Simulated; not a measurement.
# SiC (singlet): correlated methods under varied settings at distance Si1–C2 = 1.836 Å

What do other methods, bases and active spaces give for SiC (singlet) at this geometry, and how long do they take?

Program: an electronic-structure code, Gaussian basis. Level of theory: the settings change from run to run. These are calculated values, not measurements.

### 1 What is computed

The geometry derives from a PBE0/def2-TZVP stationary point (not a proven minimum). One bond is set to the value named and the two fragments are kept rigid.

2 atoms, charge 0, spin multiplicity 1.

Atoms are counted from 1 here; the program's logs count them from 0.

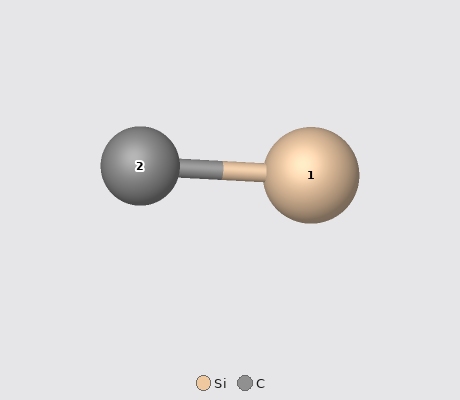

The structure; silicon light orange, carbon grey; atoms are numbered from 1 in the order of the file.

Coordinates:

```csv
atom,x (Å),y (Å),z (Å)
Si1,0.00000,0.00000,0.00000
C2,0.00000,0.00000,1.83600
```

### 2 NEVPT2(6,6)/cc-pVDZ

The input, in.yaml:

```yaml
crystal:
  periodic: [false, false, false]
  atoms:
    - {symbol: Si, position_ang: [0.000000, 0.000000, 0.000000]}
    - {symbol: C, position_ang: [0.000000, 0.000000, 1.836000]}
basis:
  gaussian: {orbitals: cc-pVDZ}
correlation: {method: sc_nevpt2, electrons: all, active_space: {window: {electrons: 6, orbitals: 6}}}
output: {forces: true}
```

On the command line:

```sh
$ dft run in.yaml --threads 1 --pin off --events-out ev --progress --plain --max-ram 2393MiB
```

Output:

```text
Functional definition: HF
  name "HF"
  cite "Fock, Z. Phys. 61, 126 (1930) doi:10.1007/BF01340294"
  parent pbe
  exchange = exact_x
  correlation = 0
318 factors; integrals over basis functions are off by at most 8.6e-4 eV
mean field evaluation 1: about -8883.0854 eV, gradient 1.7e1 eV
mean field evaluation 2: about -8883.0879 eV, gradient 1.7e1 eV
mean field evaluation 4: about -8884.2973 eV, gradient 2.0e0 eV
mean field evaluation 8: about -8884.3898 eV, gradient 1.1e-1 eV
mean field evaluation 16: about -8885.7164 eV, gradient 6.2e0 eV
mean field evaluation 32: about -8885.0130 eV, gradient 1.2e1 eV
mean field evaluation 64: about -8884.3908 eV, gradient 4.1e-1 eV
mean field -8885.91059646 eV, -326.5511913335 hartree, gradient 1.2e-6 eV, S^2 0.000000; 9 other end points of the search recorded, 0 dependent functions left out; unrestricted orbitals would lower it
reference -8885.91059646 eV, -326.5511913335 hartree; 10, 10 occupied and 22, 22 virtual orbitals, 318 factors
state -8888.45481936 eV, -326.6446898003 hartree
state -8888.45481936 eV, -326.6446898003 hartree; corrected -8891.63728559 eV, -326.7616432773 hartree
state -8888.17357606 eV, -326.6343542999 hartree
state -8888.17357606 eV, -326.6343542999 hartree; corrected -8890.99211738 eV, -326.7379337830 hartree
state -8888.45481936 eV, -326.6446898003 hartree; corrected -8891.63728559 eV, -326.7616432773 hartree
the orbitals are reached from a further start. From the first start the search ends at -8888.17319081 eV, -326.6343401423 hartree
the calculation of the forces begins
Total energy: -8891.63728559 eV, -326.7616432773 hartree
Atom 0 at     0.000000     0.000000     0.000000 Å, force    -0.000000    -0.000000     3.065906 eV/Å
Atom 1 at     0.000000     0.000000     1.836000 Å, force     0.000000    -0.000000    -3.065906 eV/Å
Dipole moment:     0.000000     0.000000    -0.399313 e Å
```

Run time: 1.3 s. Hardware: 1 thread of Arm Neoverse V2, shared host.

From the report: 112 determinants; active occupations 1.83, 1.78, 1.78, 0.27, 0.18, 0.18.

### 3 MP2 on RHF/cc-pVTZ-DK

The input, in.yaml:

```yaml
crystal:
  periodic: [false, false, false]
  atoms:
    - {symbol: Si, position_ang: [0.000000, 0.000000, 0.000000]}
    - {symbol: C, position_ang: [0.000000, 0.000000, 1.836000]}
basis:
  gaussian: {orbitals: cc-pVTZ-DK}
magnetization: {spin_polarized: false}
correlation: {method: mp2, electrons: outside_noble_gas}
```

The command is unchanged.

Output, shortened:

```text
Functional definition: HF
  name "HF"
  cite "Fock, Z. Phys. 61, 126 (1930) doi:10.1007/BF01340294"
  parent pbe
[...]
389 factors; integrals over basis functions are off by at most 7.8e-4 eV
[...]
mean field -8903.21224314 eV, -327.1870151213 hartree, gradient 2.8e-7 eV, S^2 0.000000; 8 other end points of the search recorded, 0 dependent functions left out; unrestricted orbitals would lower it
unrestricted determinant -8904.55881456 eV, -327.2365007085 hartree, S^2 1.6994
6 core orbitals not correlated: weight in the atoms' cores, before any rotation towards them, 1.000 or more for the frozen orbitals, at most 0.000 for the correlated occupied ones
reference -8903.21224314 eV, -327.1870151213 hartree; 4, 4 occupied and 54, 54 virtual orbitals, 389 factors
second order -5.54394294 eV of doubles, -0.00000000 eV of singles
Total energy: -8908.75618608 eV, -327.3907512665 hartree
Relativity: scalar
```

Wall time 1.1 s (1 thread of Arm Neoverse V2, shared host).

### 4 CCSDT(Q) on UHF/cc-pVDZ

The input, in.yaml:

```yaml
crystal:
  periodic: [false, false, false]
  atoms:
    - {symbol: Si, position_ang: [0.000000, 0.000000, 0.000000]}
    - {symbol: C, position_ang: [0.000000, 0.000000, 1.836000]}
basis:
  gaussian: {orbitals: cc-pVDZ}
magnetization: {spin_polarized: true, initial_magnetization: 0}
correlation: {method: ccsdt_q, electrons: outside_noble_gas, diis_vectors: 2}
scf: {lower_state_search: full}
```

Same command.

Output, shortened:

```text
Functional definition: HF
  name "HF"
  cite "Fock, Z. Phys. 61, 126 (1930) doi:10.1007/BF01340294"
  parent pbe
[...]
584 factors; integrals over basis functions are off by at most 1.6e-7 eV
[...]
mean field -8887.24484227 eV, -326.6002239625 hartree, gradient 3.9e-6 eV, S^2 1.680708; 44 other end points of the search recorded, 0 dependent functions left out
determinant -8887.24484227 eV, -326.6002239625 hartree, with singles and doubles -8892.13090167 eV, -326.7797833336 hartree
determinant -8887.10175177 eV, -326.5949654836 hartree, with singles and doubles -8892.16319683 eV, -326.7809701587 hartree
determinant -8887.05407697 eV, -326.5932134672 hartree, with singles and doubles -8892.04646329 eV, -326.7766802802 hartree
determinant -8886.92368318 eV, -326.5884215838 hartree, with singles and doubles -8892.14115989 eV, -326.7801603160 hartree
[...]
determinant -8886.86462562 eV, -326.5862512585 hartree, with singles and doubles -8892.16774853 eV, -326.7811374306 hartree
determinant -8886.67654842 eV, -326.5793395487 hartree, with singles and doubles -8892.21353801 eV, -326.7828201632 hartree
6 core orbitals not correlated: weight in the atoms' cores, before any rotation towards them, 1.000 or more for the frozen orbitals, at most 0.000 for the correlated occupied ones
reference -8886.67654844 eV, -326.5793395495 hartree; 4, 4 occupied and 22, 22 virtual orbitals, 584 factors
second order -4.62517280 eV of doubles, -0.00000000 eV of singles
cycle   1  -5.02869147 eV  change   -4.0e-1 eV  update   1.2e-1
[...]
cycle   7  -6.20548874 eV  change   -3.0e-7 eV  update   9.5e-8
perturbative correction -0.14948256 eV, -0.0054933829 hartree
WARN: the results are in doubt because among natural orbitals full CI differs from the method by +1.080 eV
Total energy: -8893.03151974 eV, -326.8128804373 hartree
In doubt: among natural orbitals full CI differs from the method by +1.080 eV
```

Wall time 31 s (1 thread of Arm Neoverse V2, shared host).

From the report: ⟨S²⟩ of the determinant 1.043 (pure singlet: 0.00); correlation -6.3550 eV; T1 0.034; largest double amplitude 0.55. The determinant is far from a pure spin state, so its energy mixes those of several spin states (harmless only where they are near-degenerate, as at dissociation). The program marks this result as in doubt; its last lines say why.

### 5 BCCD(T)/6-31++G**

The input, in.yaml:

```yaml
crystal:
  periodic: [false, false, false]
  atoms:
    - {symbol: Si, position_ang: [0.000000, 0.000000, 0.000000]}
    - {symbol: C, position_ang: [0.000000, 0.000000, 1.836000]}
basis:
  gaussian: {orbitals: "6-31++G**"}
magnetization: {spin_polarized: false}
hamiltonian: {xc: {name: PBE}}
correlation: {method: bccd_t, electrons: outside_noble_gas}
accuracy: high
scf: {lower_state_search: off}
output: {forces: true}
```

Same command.

Output, shortened:

```text
Functional definition: PBE
  name "PBE"
  cite "Perdew, Burke & Ernzerhof, Phys. Rev. Lett. 77, 3865 (1996) doi:10.1103/PhysRevLett.77.3865"
  parent pbe
[...]
704 factors; integrals over basis functions are off by at most 3.4e-9 eV
[...]
mean field -8901.22620429 eV, -327.1140295400 hartree, gradient 1.3e-8 eV, S^2 0.000000; 0 other end points of the search recorded, 0 dependent functions left out; unrestricted orbitals would lower it
6 core orbitals not correlated: weight in the atoms' cores, before any rotation towards them, 1.000 or more for the frozen orbitals, at most 0.000 for the correlated occupied ones
reference -8883.79139175 eV, -326.4733119968 hartree; 4, 4 occupied and 32, 32 virtual orbitals, 704 factors
second order -6.68984772 eV of doubles, -0.45782635 eV of singles
cycle   1  -6.02766661 eV  change     1.1e0 eV  update   2.0e-1
[...]
cycle 241  -6.74453491 eV  change  -3.9e-10 eV  update  3.8e-10
perturbative correction -0.78894341 eV, -0.0289931357 hartree
[...]
Total energy: -8891.32487007 eV, -326.7501622187 hartree
Atom 0 at     0.000000     0.000000     0.000000 Å, force     0.000000    -0.000000     3.515726 eV/Å
Atom 1 at     0.000000     0.000000     1.836000 Å, force    -0.000000     0.000000    -3.515726 eV/Å
Dipole moment:     0.000347    -0.000002    -0.446235 e Å
Checks for a lower state left out: starts, cluster_reference, orbital_swaps, neighbouring_geometries, increment
```

Wall time 9 s (1 thread of Arm Neoverse V2, shared host).

From the report: correlation -7.5335 eV; largest double amplitude 0.14.

### 6 HF/6-31G*

The input, in.yaml:

```yaml
crystal:
  periodic: [false, false, false]
  atoms:
    - {symbol: Si, position_ang: [0.000000, 0.000000, 0.000000]}
    - {symbol: C, position_ang: [0.000000, 0.000000, 1.836000]}
basis:
  gaussian: {orbitals: "6-31G*"}
magnetization: {spin_polarized: true, initial_magnetization: 0}
hamiltonian: {xc: hf}
output: {orbitals: {seedname: orbitals}}
```

Launched as before.

Output, shortened:

```text
Functional definition: HF
  name "HF"
  cite "Fock, Z. Phys. 61, 126 (1930) doi:10.1007/BF01340294"
  parent pbe
[...]
311 factors; integrals over basis functions are off by at most 9.3e-4 eV
[...]
mean field -8886.62942864 eV, -326.5776079288 hartree, gradient 1.9e-5 eV, S^2 1.687511; 15 other end points of the search recorded, 0 dependent functions left out
reference -8886.62942864 eV, -326.5776079288 hartree; 10, 10 occupied and 24, 24 virtual orbitals, 311 factors
Total energy: -8886.62942864 eV, -326.5776079288 hartree
```

Run time: 1.1 s. Hardware: 1 thread of Arm Neoverse V2, shared host.

From the report: ⟨S²⟩ of the determinant 1.688 (pure singlet: 0.00). The determinant is far from a pure spin state, so its energy mixes those of several spin states (harmless only where they are near-degenerate, as at dissociation).

### 7 NEVPT2(4,4)/STO-3G

The input, in.yaml:

```yaml
crystal:
  periodic: [false, false, false]
  atoms:
    - {symbol: Si, position_ang: [0.000000, 0.000000, 0.000000]}
    - {symbol: C, position_ang: [0.000000, 0.000000, 1.836000]}
basis:
  gaussian: {orbitals: STO-3G}
correlation: {method: sc_nevpt2, electrons: all, active_space: {window: {electrons: 4, orbitals: 4}, states: [{multiplicity: 1, weights: [1, 0.5, 1]}, {multiplicity: 3, weights: [1]}]}}
```

Launched as before.

Output, shortened:

```text
Functional definition: HF
  name "HF"
  cite "Fock, Z. Phys. 61, 126 (1930) doi:10.1007/BF01340294"
  parent pbe
[...]
223 factors; integrals over basis functions are off by at most 2.4e-8 eV
[...]
mean field -8780.54159344 eV, -322.6789518939 hartree, gradient 5.4e-6 eV, S^2 0.000000; 7 other end points of the search recorded, 0 dependent functions left out; unrestricted orbitals would lower it
reference -8780.54159344 eV, -322.6789518939 hartree; 10, 10 occupied and 4, 4 virtual orbitals, 223 factors
state -8782.45999003 eV, -322.7494516686 hartree
state -8781.69875029 eV, -322.7214766240 hartree
state -8781.50336981 eV, -322.7142965238 hartree
state -8782.45999003 eV, -322.7494516686 hartree; corrected -8783.68872042 eV, -322.7946066773 hartree
state -8781.69875029 eV, -322.7214766240 hartree; corrected -8783.10834529 eV, -322.7732782849 hartree
state -8781.50336981 eV, -322.7142965238 hartree; corrected -8783.11278747 eV, -322.7734415320 hartree
state -8783.73714372 eV, -322.7963862007 hartree
state -8783.73714372 eV, -322.7963862007 hartree; corrected -8785.06773396 eV, -322.8452844903 hartree
Total energy: -8783.83526129 eV, -322.7999919549 hartree
```

Run time: 0.27 s. Hardware: 1 thread of Arm Neoverse V2, shared host.

From the report: 10 determinants; active occupations (of the averaged states) 1.61, 1.37, 0.76, 0.26.

### 8 CCSDT(Q)/B on UHF/6-31++G**

The input, in.yaml:

```yaml
crystal:
  periodic: [false, false, false]
  atoms:
    - {symbol: Si, position_ang: [0.000000, 0.000000, 0.000000]}
    - {symbol: C, position_ang: [0.000000, 0.000000, 1.836000]}
basis:
  gaussian: {orbitals: "6-31++G**"}
magnetization: {spin_polarized: true, initial_magnetization: 0}
correlation: {method: ccsdt_q_b, electrons: outside_noble_gas}
```

The command is unchanged.

Output, shortened:

```text
Functional definition: HF
  name "HF"
  cite "Fock, Z. Phys. 61, 126 (1930) doi:10.1007/BF01340294"
  parent pbe
[...]
640 factors; integrals over basis functions are off by at most 2.0e-7 eV
[...]
mean field -8886.71728334 eV, -326.5808365296 hartree, gradient 5.5e-6 eV, S^2 1.671772; 42 other end points of the search recorded, 0 dependent functions left out
determinant -8886.71728334 eV, -326.5808365296 hartree, with singles and doubles -8891.50824480 eV, -326.7569011155 hartree
determinant -8886.54568109 eV, -326.5745302629 hartree, with singles and doubles -8891.53132861 eV, -326.7577494300 hartree
determinant -8886.50649783 eV, -326.5730903049 hartree, with singles and doubles -8891.41765441 eV, -326.7535719801 hartree
determinant -8886.36513284 eV, -326.5678952374 hartree, with singles and doubles -8891.50674119 eV, -326.7568458591 hartree
determinant -8886.33763277 eV, -326.5668846283 hartree, with singles and doubles -8891.38381431 eV, -326.7523283794 hartree
[...]
determinant -8886.30663974 eV, -326.5657456555 hartree, with singles and doubles -8891.53675268 eV, -326.7579487609 hartree
determinant -8886.11306707 eV, -326.5586319909 hartree, with singles and doubles -8891.58668527 eV, -326.7597837496 hartree
6 core orbitals not correlated: weight in the atoms' cores, before any rotation towards them, 1.000 or more for the frozen orbitals, at most 0.000 for the correlated occupied ones
reference -8886.11306708 eV, -326.5586319916 hartree; 4, 4 occupied and 32, 32 virtual orbitals, 640 factors
second order -4.59544366 eV of doubles, -0.00000000 eV of singles
cycle   1  -4.95209638 eV  change   -3.6e-1 eV  update   1.2e-1
[...]
cycle  33  -6.14695375 eV  change    9.8e-8 eV  update   2.4e-7
perturbative correction -0.14789565 eV, -0.0054350649 hartree
WARN: in the space of 8 natural orbitals, full CI finds another state of this spin 0.148 eV below this run's state, or below the method's energy where it doesn't find this run's state
WARN: the results are in doubt because among natural orbitals full CI differs from the method by +1.125 eV
Total energy: -8892.40791649 eV, -326.7899634403 hartree
In doubt: among natural orbitals full CI differs from the method by +1.125 eV
```

Wall time 35 s (1 thread of Arm Neoverse V2, shared host).

From the report: ⟨S²⟩ of the determinant 1.043 (pure singlet: 0.00); correlation -6.2948 eV; T1 0.034; largest double amplitude 0.49. The determinant is far from a pure spin state, so its energy mixes those of several spin states (harmless only where they are near-degenerate, as at dissociation). Mind the lines of doubt at the end of the log.

### 9 The runs in one table

 † marks a result that the program doubts.

```
                                      level         correlated  functions  energy (eV)    time
                        NEVPT2(6,6)/cc-pVDZ                all         32   -8891.6373   1.3 s
                      MP2 on RHF/cc-pVTZ-DK  outside noble gas         64   -8908.7562   1.1 s
                  CCSDT(Q) on UHF/cc-pVDZ †  outside noble gas         32   -8893.0315    31 s
        BCCD(T)/6-31++G** (on PBE orbitals)  outside noble gas         42   -8891.3249     9 s
                                  HF/6-31G*                            34   -8886.6294   1.1 s
NEVPT2(4,4)/STO-3G (mean of several states)                all         14   -8783.8353  0.27 s
              CCSDT(Q)/B on UHF/6-31++G** †  outside noble gas         42   -8892.4079    35 s
```

### 10 Results

| quantity | value |
| --- | --- |
| runs | 7 |
| quickest | NEVPT2(4,4)/STO-3G (mean of several states), 0.27 s |
| slowest | CCSDT(Q)/B on UHF/6-31++G** †, 35 s |

Total energies in different bases, with other cores or another treatment of relativity can't be set against each other. CCSDT(Q)/B on UHF/6-31++G** † took 130 times as long as NEVPT2(4,4)/STO-3G (mean of several states); the jobs differ in more than the method.
